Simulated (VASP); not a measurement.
# Which native defect does HfO2 form most easily?, part 8 of 13

Aim: formation energies of the vacancies and antisites of HfO2, in the two limits of its composition. The start is a cell from a database of measured crystal structures.

VASP 6.6.1, plane waves and PAW; the level of theory is named at each step.

So far. Step 8 (The defect cell, 35 atoms, charge -1, defect Hf vacancy): Levels at the Fermi energy are partly filled: the carrier is shared among close levels or spread over a band.

## (9) Relaxing the defect, 35 atoms, charge -2, defect Hf vacancy

This step: PBE; plane waves and PAW (Hf, O) (VASP 6.6.1).

This cell carries charge -2, set by NELECT and balanced by a uniform background.

Input file INCAR:

```
SYSTEM = Hf11O24
PREC = Normal
ENCUT = 400
EDIFF = 1E-05
NELM = 120
ISMEAR = 0
SIGMA = 0.05
LREAL = Auto
ALGO = Fast
GGA = PE
NELECT = 190
LORBIT = 11
LWAVE = True
LCHARG = .FALSE.
KPAR = 4
NCORE = 2
IBRION = 2
NSW = 50
ISIF = 2
EDIFFG = -0.03
POTIM = 0.4
MAXMIX = 40
ISYM = 0
```

Input file POSCAR:

```
Hf11O24
1.0
    0.0000000000      5.0647615618      5.0647615618
    5.0647615618      0.0000000000      5.0647615618
    7.5971423427      7.5971423427      0.0000000000
Hf O
11 24
Direct
    0.0000000000      0.0000000000      0.3333333300
    0.0000000000      0.0000000000      0.6666666700
    0.0000000000      0.5000000000      0.0000000000
    0.0000000000      0.5000000000      0.3333333300
    0.0000000000      0.5000000000      0.6666666700
    0.5000000000      0.0000000000      0.0000000000
    0.5000000000      0.0000000000      0.3333333300
    0.5000000000      0.0000000000      0.6666666700
    0.5000000000      0.5000000000      0.0000000000
    0.5000000000      0.5000000000      0.3333333300
    0.5000000000      0.5000000000      0.6666666700
    0.3750000000      0.3750000000      0.2500000000
    0.3750000000      0.3750000000      0.5833333300
    0.3750000000      0.3750000000      0.9166666700
    0.3750000000      0.8750000000      0.2500000000
    0.3750000000      0.8750000000      0.5833333300
    0.3869529400      0.8691768600      0.9131544100
    0.8750000000      0.3750000000      0.2500000000
    0.8750000000      0.3750000000      0.5833333300
    0.8710747400      0.3743581000      0.9181763200
    0.8719686400      0.8769726000      0.2512440500
    0.8750000000      0.8750000000      0.5833333300
    0.8758727100      0.8812273500      0.9064738400
    0.1292273600      0.1207195900      0.0864783400
    0.1250000000      0.1250000000      0.4166666700
    0.1313257600      0.1291393600      0.7422878300
    0.1243646800      0.6239972300      0.0854011300
    0.1250000000      0.6250000000      0.4166666700
    0.1250000000      0.6250000000      0.7500000000
    0.6253053400      0.1197423000      0.0875889300
    0.6250000000      0.1250000000      0.4166666700
    0.6250000000      0.1250000000      0.7500000000
    0.6250000000      0.6250000000      0.0833333300
    0.6250000000      0.6250000000      0.4166666700
    0.6250000000      0.6250000000      0.7500000000
```

Input file KPOINTS:

```
Automatic mesh
0
Gamma
2 2 2
0 0 0
```

Potentials, in the order of the species: Hf and O (PBE family, release 64).

Started as:

```bash
$ mpirun -np 8 vasp_std
```

The program printed:

```text
[... set-up lines as in an earlier step ...]
 entering main loop
       N       E                     dE             d eps       ncg     rms          rms(c)
DAV:   1     0.100354572053E+04    0.10035E+04   -0.87549E+04  1856   0.128E+03
DAV:   2    -0.309048087723E+03   -0.13126E+04   -0.12772E+04  2314   0.308E+02
DAV:   3    -0.393371315320E+03   -0.84323E+02   -0.83548E+02  2112   0.858E+01
DAV:   4    -0.395241979694E+03   -0.18707E+01   -0.18634E+01  2232   0.126E+01
DAV:   5    -0.395285495711E+03   -0.43516E-01   -0.43450E-01  2104   0.172E+00BRMIX: very serious problems
 the old and the new charge density differ
 old charge density:   188.00000 new  189.99997
BRMIX: very serious problems
 the old and the new charge density differ
 old charge density:   188.00000 new  189.99997
BRMIX: very serious problems
 the old and the new charge density differ
 old charge density:   188.00000 new  189.99997
BRMIX: very serious problems
 the old and the new charge density differ
 old charge density:   188.00000 new  189.99997
    0.785E+01
[...]
3 F= -.33136775E+03 E0= -.33136622E+03  d E =-.115975E+01
   4 F= -.33165769E+03 E0= -.33165623E+03  d E =-.289944E+00
   5 F= -.33169669E+03 E0= -.33169516E+03  d E =-.328940E+00
   6 F= -.33175646E+03 E0= -.33175499E+03  d E =-.597786E-01
   7 F= -.33176272E+03 E0= -.33176124E+03  d E =-.660363E-01
   8 F= -.33178255E+03 E0= -.33178086E+03  d E =-.198264E-01
   9 F= -.33178643E+03 E0= -.33178449E+03  d E =-.237106E-01
  10 F= -.33179211E+03 E0= -.33179010E+03  d E =-.567749E-02
  11 F= -.33179216E+03 E0= -.33179015E+03  d E =-.572470E-02
  12 F= -.33179304E+03 E0= -.33179102E+03  d E =-.878013E-03
  13 F= -.33179310E+03 E0= -.33179109E+03  d E =-.945132E-03
  14 F= -.33179351E+03 E0= -.33179151E+03  d E =-.409147E-03
  15 F= -.33179351E+03 E0= -.33179151E+03  d E =-.408645E-03
  16 F= -.33179361E+03 E0= -.33179162E+03  d E =-.987431E-04
  17 F= -.33179371E+03 E0= -.33179171E+03  d E =-.194172E-03
  18 F= -.33179384E+03 E0= -.33179185E+03  d E =-.139519E-03
  19 F= -.33179385E+03 E0= -.33179185E+03  d E =-.144167E-03
  20 F= -.33179398E+03 E0= -.33179197E+03  d E =-.132213E-03
 trial-energy change:   -0.000132  1 .order   -0.000133   -0.000229   -0.000037
 step:   0.8844(harm=  0.8844)  dis= 0.00129  next Energy=  -331.793986 (dE=-0.136E-03)
 reached required accuracy - stopping structural energy minimisation
 writing wavefunctions
```

Run time: 8.3 min. Hardware: 8 MPI ranks of Intel Xeon Platinum 8488C (Sapphire Rapids), shared host; peak memory 2.3 GiB; 66 min of CPU time.

Parts of OUTCAR (step 9):

```text
  Total       11.1542350     11.2826092     10.1606829      0.0153240      0.7613874      0.7120941
  in kB       45.8513475     46.3790511     41.7671855      0.0629920      3.1298104      2.9271819
  external PRESSURE =      44.6658614 kB  Pullay stress =       0.0000000 kB

 POSITION                                       TOTAL-FORCE (eV/Angst)
 -----------------------------------------------------------------------------------
      2.50417      2.50514      0.00998        -0.002689      0.010032      0.001738
     10.15049     10.15243     10.12485        -0.001373      0.009386      0.000251
     10.12801      7.59565      2.53570         0.002521      0.003212     -0.007113
      5.04377      2.49159      2.58851        -0.011919     -0.001766     -0.004806
      7.61279     10.17263      7.54420         0.002738     -0.007496     -0.008805
     12.65764     10.12979      7.59739         0.013444      0.005590      0.009849
      2.49043      5.04700      2.58837         0.004401     -0.007169      0.002097
     10.16924      7.61673      7.54357         0.002800      0.007188     -0.000487
     10.12583     10.13056      5.06363         0.004554     -0.007913      0.020369
      5.08170      5.08367      5.03690        -0.010106     -0.018624     -0.011196
      7.57460      7.57918      5.09755         0.014219      0.004678     -0.008260
      3.83509      3.84007      3.82187         0.002393     -0.001617      0.008926
      6.34192      6.34280      3.81009        -0.006835     -0.003176      0.013342
      8.80880      8.81287      3.85986        -0.000544      0.002132      0.001690
[...]
-----------------------------------------------------------------------------------
    total drift:                                0.015206     -0.052648      0.015251

  FREE ENERGIE OF THE ION-ELECTRON SYSTEM (eV)
  ---------------------------------------------------
  free  energy   TOTEN  =      -331.7939818561 eV

  energy  without entropy=     -331.7899615228  energy(sigma->0) =     -331.79197169

[... 3 parts as in an earlier step ...]

[... 1 further part left out ...]
[key lines of the parts left out:]
E-fermi :   3.7123
```

Step by step:

```tsv
step	energy less that of the first step (eV)	largest force (eV/Å)
1	0.0000	2.2969
2	-1.1549	1.0498
3	-1.1598	1.0599
4	-1.4497	0.4891
5	-1.4887	0.4727
6	-1.5485	0.2076
7	-1.5547	0.2602
8	-1.5746	0.1163
9	-1.5784	0.1853
10	-1.5841	0.0947
11	-1.5842	0.0866
12	-1.5850	0.0609
13	-1.5851	0.0504
14	-1.5855	0.0832
15	-1.5855	0.0761
16	-1.5856	0.0634
17	-1.5857	0.0413
18	-1.5858	0.0411
19	-1.5859	0.0343
20	-1.5860	0.0240
```

The atoms that moved most (Å):

```tsv
atom	dx	dy	dz	length
O30	0.093	-0.141	-0.085	0.189
O20	0.101	-0.096	0.125	0.187
O27	-0.121	0.090	-0.101	0.182
O24	0.107	0.067	0.112	0.169
O23	-0.072	-0.042	-0.132	0.156
O21	0.068	0.095	-0.067	0.135
O17	-0.052	0.079	0.070	0.117
O14	-0.055	-0.050	0.061	0.096
```

The relaxed structure:

```cif
data_structure
_symmetry_space_group_name_H-M 'P 1'
_symmetry_Int_Tables_number 1
_cell_length_a 7.1627
_cell_length_b 7.1627
_cell_length_c 10.7440
_cell_angle_alpha 60.000
_cell_angle_beta 60.000
_cell_angle_gamma 60.000
_cell_volume 389.76
loop_
_atom_site_label
_atom_site_type_symbol
_atom_site_fract_x
_atom_site_fract_y
_atom_site_fract_z
_atom_site_occupancy
Hf1 Hf 0.00108 0.00089 0.32903 1
Hf2 Hf 0.99973 0.99935 0.66986 1
Hf3 Hf 0.00033 0.50032 0.99958 1
Hf4 Hf 0.00359 0.50750 0.32557 1
Hf5 Hf 0.99748 0.49206 0.67402 1
Hf6 Hf 0.50047 0.99958 0.99972 1
Hf7 Hf 0.50792 0.00314 0.32572 1
Hf8 Hf 0.49272 0.99670 0.67410 1
Hf9 Hf 0.50035 0.49942 0.99990 1
Hf10 Hf 0.49744 0.49706 0.33753 1
Hf11 Hf 0.50369 0.50278 0.66184 1
O12 O 0.37779 0.37681 0.25360 1
O13 O 0.37622 0.37605 0.58408 1
O14 O 0.38145 0.38065 0.90572 1
O15 O 0.37404 0.86514 0.25685 1
O16 O 0.37713 0.87270 0.58086 1
O17 O 0.40675 0.86320 0.91034 1
O18 O 0.86567 0.37355 0.25660 1
O19 O 0.87330 0.37651 0.58114 1
O20 O 0.86392 0.40615 0.91026 1
O21 O 0.86802 0.86770 0.26644 1
O22 O 0.87514 0.87409 0.58487 1
O23 O 0.86568 0.86529 0.90768 1
O24 O 0.13633 0.13569 0.09060 1
O25 O 0.12774 0.12763 0.41336 1
O26 O 0.13386 0.13297 0.73251 1
O27 O 0.13521 0.59313 0.09002 1
O28 O 0.12645 0.62091 0.41938 1
O29 O 0.13446 0.62380 0.74417 1
O30 O 0.59385 0.13443 0.09001 1
O31 O 0.62156 0.12588 0.41963 1
O32 O 0.62436 0.13382 0.74396 1
O33 O 0.62130 0.62078 0.09349 1
O34 O 0.62589 0.62487 0.41455 1
O35 O 0.62512 0.62476 0.74384 1
```

The run ended after 20 ionic steps, 1.586 eV below its first step, once the forces on the free atoms met EDIFFG = -0.03.

The 8 first neighbours (O) lie 2.19 Å from the site in the perfect crystal and 2.37 Å on average after the relaxation (+8.1 %).

Levels at the Fermi energy are partly filled: the carrier is shared among close levels or spread over a band.

## (10) Energies of this defect, 35 atoms, defect vacancy, element Hf

This step: point defect, PBE; plane waves and PAW (VASP 6.6.1).

Derived from the runs above.

This step gave:

* gap of the host: 3.768 eV
* dielectric constant in the correction: 35.42
* host formation enthalpy: -3.518 eV/atom

The formation energy is the energy of the relaxed defect cell less that of the perfect cell, with each removed atom booked to its reference and each added atom taken from it.

References, in eV an atom: Hf -9.959 (crystal P6_3/mmc) and O -4.931 (O2 molecule). They were run at the supercell's cutoff and functional, without U, and count each element from its own phase.

By charge state:

```tsv
charge	formation energy, Fermi level at the valence-band top (eV)	of which image charge (eV)	shift of the far core potentials (eV)	moment (μB)	largest move from the displaced start (Å)
-1	14.636	0.052	-0.712	0.01	0.19
```

The potential shift aligns the single-particle levels and is not added to the energies; levels within 0.4 eV of an edge, or in cells whose shift exceeds 0.2 eV, are left out, since at this cell size they may be band states; some may be the defect's own.

## (11) Relaxing the defect, 35 atoms, charge 0, defect O vacancy

This step: PBE; plane waves and PAW (Hf, O) (VASP 6.6.1).

System of this step: Hf12O23. The cell holds 35 atoms: 12 Hf and 23 O. Cell: a = 7.163 Å, b = 7.163 Å, c = 10.744 Å, α = 60.0°, β = 60.0°, γ = 60.0°. It derives from HfO2. Nearest the centre at fractional (0.375, 0.375, 0.250): Hf8 at 2.15 Å, Hf11 at 2.17 Å, Hf5 at 2.18 Å, Hf10 at 2.22 Å, O27 at 2.47 Å, O25 at 2.48 Å, O33 at 2.49 Å, O30 at 2.49 Å.

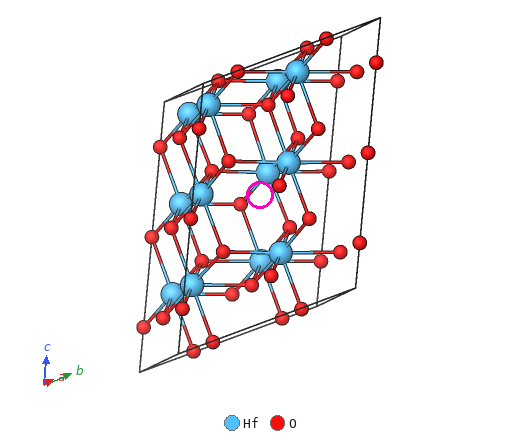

The cell of this step (hafnium blue, oxygen red). A ring marks the centre wherever it is empty. Bonds to atoms that aren't drawn are left out. Some periodic images of atoms are drawn too.

Edit INCAR of step 9 so:

```diff
@@ -1,2 +1,2 @@
-SYSTEM = Hf11O24
+SYSTEM = Hf12O23
 PREC = Normal
@@ -10,6 +10,5 @@
 GGA = PE
-NELECT = 190
 LORBIT = 11
 LWAVE = True
-LCHARG = .FALSE.
+LCHARG = .TRUE.
 KPAR = 4
```

Input file POSCAR:

```
Hf12O23
1.0
    0.0000000000      5.0647615618      5.0647615618
    5.0647615618      0.0000000000      5.0647615618
    7.5971423427      7.5971423427      0.0000000000
Hf O
12 23
Direct
    0.0000000000      0.0000000000      0.0000000000
    0.0000000000      0.0000000000      0.3333333300
    0.0000000000      0.0000000000      0.6666666700
    0.0000000000      0.5000000000      0.0000000000
    0.0025479800      0.4900721400      0.3307707000
    0.0000000000      0.5000000000      0.6666666700
    0.5000000000      0.0000000000      0.0000000000
    0.4950240100      0.0070580900      0.3340239100
    0.5000000000      0.0000000000      0.6666666700
    0.5020263400      0.4992779400      0.9968416200
    0.5018990600      0.4971578100      0.3312412900
    0.5000000000      0.5000000000      0.6666666700
    0.3750000000      0.3750000000      0.5833333300
    0.3750000000      0.3750000000      0.9166666700
    0.3750000000      0.8750000000      0.2500000000
    0.3750000000      0.8750000000      0.5833333300
    0.3750000000      0.8750000000      0.9166666700
    0.8750000000      0.3750000000      0.2500000000
    0.8750000000      0.3750000000      0.5833333300
    0.8750000000      0.3750000000      0.9166666700
    0.8750000000      0.8750000000      0.2500000000
    0.8750000000      0.8750000000      0.5833333300
    0.8750000000      0.8750000000      0.9166666700
    0.1250000000      0.1250000000      0.0833333300
    0.1255927500      0.1351995300      0.4138314800
    0.1250000000      0.1250000000      0.7500000000
    0.1313434100      0.6197732400      0.0870115500
    0.1225255000      0.6210113300      0.4168253900
    0.1250000000      0.6250000000      0.7500000000
    0.6239336400      0.1360714200      0.0810644100
    0.6292322100      0.1182042700      0.4200623000
    0.6250000000      0.1250000000      0.7500000000
    0.6188168100      0.6232387700      0.0851432900
    0.6250000000      0.6250000000      0.4166666700
    0.6250000000      0.6250000000      0.7500000000
```

KPOINTS is that of step 9.

Started as:

```bash
$ mpirun -np 8 vasp_std
```

The program printed:

```text
[... set-up lines as in an earlier step ...]
 entering main loop
       N       E                     dE             d eps       ncg     rms          rms(c)
DAV:   1     0.971350079744E+03    0.97135E+03   -0.84240E+04  1776   0.127E+03
DAV:   2    -0.334657002833E+03   -0.13060E+04   -0.12760E+04  2280   0.306E+02
DAV:   3    -0.418318255061E+03   -0.83661E+02   -0.83088E+02  2016   0.853E+01
DAV:   4    -0.420068361497E+03   -0.17501E+01   -0.17423E+01  2192   0.122E+01
[...]
RMM:  15    -0.353169070111E+03   -0.14540E-04   -0.63334E-04  1920   0.473E-02    0.262E-02
RMM:  16    -0.353169072057E+03   -0.19464E-05   -0.11648E-04  1510   0.193E-02    0.948E-03
RMM:  17    -0.353169076857E+03   -0.47991E-05   -0.48431E-05  1111   0.104E-02
   1 F= -.35316908E+03 E0= -.35316908E+03  d E =-.353169E+03
[... from here on, the cycles between the ionic steps are left out ...]
   2 F= -.35334542E+03 E0= -.35334542E+03  d E =-.176340E+00
   5 F= -.35341279E+03 E0= -.35341279E+03  d E =-.613663E-01
   9 F= -.35344912E+03 E0= -.35344912E+03  d E =-.130915E-01
  13 F= -.35348893E+03 E0= -.35348893E+03  d E =-.239190E-01
  17 F= -.35352261E+03 E0= -.35352261E+03  d E =-.336790E-01
  21 F= -.35356028E+03 E0= -.35356028E+03  d E =-.144332E-01
  25 F= -.35360838E+03 E0= -.35360838E+03  d E =-.329523E-01
  29 F= -.35362607E+03 E0= -.35362607E+03  d E =-.143874E-01
  33 F= -.35367973E+03 E0= -.35367973E+03  d E =-.680410E-01
  37 F= -.35387422E+03 E0= -.35387422E+03  d E =-.102234E+00
  41 F= -.35403014E+03 E0= -.35403014E+03  d E =-.583140E-01
  45 F= -.35411042E+03 E0= -.35411042E+03  d E =-.487972E-01
  49 F= -.35416980E+03 E0= -.35416980E+03  d E =-.176608E-01
  50 F= -.35417797E+03 E0= -.35417797E+03  d E =-.817085E-02
 trial-energy change:   -0.008171  1 .order   -0.008199   -0.016556    0.000158
 step:   1.1968(harm=  1.1968)  dis= 0.00791  next Energy=  -354.177999 (dE=-0.820E-02)
 writing wavefunctions
```

Elapsed: 26 min, on 8 MPI ranks; peak memory 2.2 GiB.

OUTCAR, selected parts (step 11):

```text
 k-point     1 :       0.0000    0.0000    0.0000
  band No.  band energies     occupation
    ...
     89       3.4335      2.00000
     90       3.5215      2.00000
     91       3.5516      2.00000
     92       3.6864      2.00000
     93       6.4623      2.00000
     94       8.2431      0.00000
     95       8.3065      0.00000
     96       8.3231      0.00000
     97       8.5909      0.00000
     98       8.7657      0.00000
    ...

  Total       -9.8028857     -9.8926646      5.1528785     -1.9039629      0.1120843      0.0091275
  in kB      -40.2964006    -40.6654516     21.1817683     -7.8265579      0.4607411      0.0375203
  external PRESSURE =     -19.9266946 kB  Pullay stress =       0.0000000 kB

 POSITION                                       TOTAL-FORCE (eV/Angst)
 -----------------------------------------------------------------------------------
      7.61264      7.61035      0.04517        -0.022266     -0.043694     -0.034236
      2.50392      2.50203      0.05391         0.086179      0.079292     -0.044829
     10.14303     10.14776     10.11731        -0.027937     -0.069919      0.002306
      2.53704      0.00811      2.54104        -0.054554     -0.083807      0.030374
      5.07409      7.59005      7.59339        -0.027905      0.085154     -0.030972
      7.59362      5.06483      2.53932        -0.017485     -0.004609     -0.046221
      7.60518     10.12981      2.54143        -0.075943      0.041755      0.004245
      7.58515      5.07618      7.59182         0.043979     -0.017608     -0.024766
      5.06551      7.59120      2.54638        -0.000964      0.017419     -0.072831
      2.58877      2.58738      5.03081         0.004079     -0.012967      0.051771
      5.01036      5.00805      5.01251         0.001351     -0.004325     -0.024831
      7.58967      7.59396      5.09196         0.014448      0.027092     -0.002136
      6.35355      6.36418      4.00000         0.000234     -0.024724      0.027458
      8.82948      8.83188      4.02218         0.061375      0.042620     -0.050736
[...]
-----------------------------------------------------------------------------------
    total drift:                               -0.112737     -0.116713     -0.358062

  FREE ENERGIE OF THE ION-ELECTRON SYSTEM (eV)
  ---------------------------------------------------
  free  energy   TOTEN  =      -354.1779702175 eV

  energy  without entropy=     -354.1779702175  energy(sigma->0) =     -354.17797022

[... 4 parts as in an earlier step ...]

[... 12 further parts left out ...]
[key lines of the parts left out:]
E-fermi :   6.9514
```

The steps of the relaxation (22 of 50):

```tsv
step	energy less that of the first step (eV)	largest force (eV/Å)
1	0.0000	1.7124
3	-0.1823	0.5577
6	-0.2657	0.2374
8	-0.2792	0.1236
10	-0.2913	0.1748
13	-0.3199	0.2733
15	-0.3440	0.2117
17	-0.3535	0.2205
20	-0.3870	0.1244
22	-0.4008	0.1536
24	-0.4203	0.1553
27	-0.4426	0.4498
29	-0.4570	0.4749
31	-0.5062	0.5911
34	-0.5556	0.6081
36	-0.6414	0.4196
38	-0.7090	0.4535
41	-0.8611	0.3126
43	-0.8925	0.5609
45	-0.9413	0.3605
48	-0.9999	0.1737
50	-1.0089	0.1254
```

The atoms that moved most (Å):

```tsv
atom	dx	dy	dz	length
O22	-0.032	-0.056	0.284	0.291
O35	-0.003	-0.003	0.266	0.266
O30	0.069	-0.044	-0.252	0.265
O25	-0.036	0.019	0.254	0.258
O31	0.058	-0.143	-0.197	0.250
O29	0.068	-0.068	-0.220	0.240
O32	-0.061	0.075	-0.219	0.239
O27	-0.078	0.061	-0.212	0.234
```

Final coordinates:

```xyz
35
Lattice="0.0000 5.0648 5.0648 5.0648 0.0000 5.0648 7.5971 7.5971 0.0000" Properties=species:S:1:pos:R:3 pbc="T T T"
Hf    0.0155    0.0132    0.0452
Hf    2.5039    2.5020    0.0539
Hf    5.0783    5.0830   -0.0122
Hf    2.5370    0.0081    2.5410
Hf    5.0741    2.5253    2.5286
Hf    7.5936    5.0648    2.5393
Hf    0.0080    2.5327    2.5414
Hf    2.5204    5.0762    2.5271
Hf    5.0655    7.5912    2.5464
Hf   10.1859   10.1845    5.0308
Hf    5.0104    5.0081    5.0125
Hf    7.5897    7.5940    5.0920
O     6.3536    6.3642    4.0000
O     8.8295    8.8319    4.0222
O     6.3135    3.7859    6.1187
O     8.8637    6.3343    6.1161
O    11.4133    8.8506    6.1293
O     3.7880    6.3090    6.1196
O     6.3306    8.8667    6.1177
O     8.8536   11.4115    6.1306
O     6.3214    6.3298    9.0724
O     8.8315    8.8074    9.1472
O    11.4481   11.4566    9.0464
O     1.2718    1.2736    1.4908
O     3.7927    3.7991    1.5752
O     6.3181    6.3184    1.4578
O     3.7224    1.3869    3.5918
O     6.2447    3.8512    3.5892
O     8.9314    6.2633    3.5787
O     1.3743    3.7324    3.5972
O     3.8481    6.2354    3.5882
O     6.2704    8.9381    3.5796
O     3.7862    3.7874    6.4851
O     6.3362    6.3379    6.5479
O     8.8598    8.8605    6.5965
```

The run used up its steps with a largest force of 0.13 eV/Å at its last finished step, so it is continued.

(Part 8 of 13 ends here.)

[Lines on the potential files, build, host, timing and source positions are cut from VASP's logs without a mark.]

[Logs are printed without paths, hosts, clocks, repeated set-up lines and the standing remarks that a program may print on its own settings, such as how far it seeks lower states.]

[Hosts, paths, dates, database ids (printed as entryN), source tags and the programs' standing remarks are cut or masked in the printed files.]

[Runs that stopped without an error message from VASP are left out.]

[In band tables of VASP the shares of atoms and orbitals are scaled to a sum of 1 inside the atoms' spheres.]
